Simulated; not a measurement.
# Density of states of HfIr₃

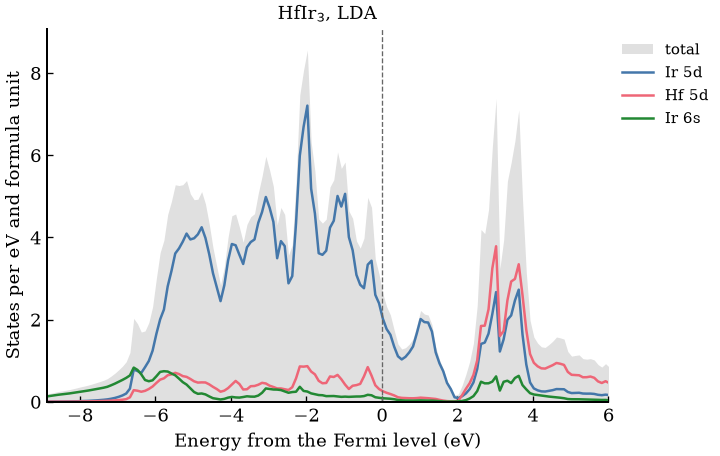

HfIr₃ (space group Pm3̄m, No. 221); a = 3.926 Å. Calculated with the LDA functional (a plane-wave cutoff of 420 eV and 10 × 10 × 10 k-points); the density of states was taken on 12 × 12 × 12 k-points. Zero is the Fermi level.

At the Fermi level the density of states is 2.8 states per eV and formula unit, mostly Ir 5d (76 %) with Hf 5d (10 %). In the bands from −8.3 to −0.1 eV the Ir 5d states hold 7.8 electrons per atom, on average at −3.0 eV. The highest peak of filled states in the plot, at about −2.0 eV, is mainly Ir 5d (82 %) with Hf 5d (11 %).

The run has no spin–orbit coupling, which matters for Ir and Hf.

The run (SCF, states at listed k-points, bands and DOS, LDA, HfIr3, 4 atoms, k-mesh 10×10×10, cutoff 420 eV, dense mesh 12×12×12) took 13 s on 4 threads of Intel Xeon Platinum 8488C (Sapphire Rapids), shared host.
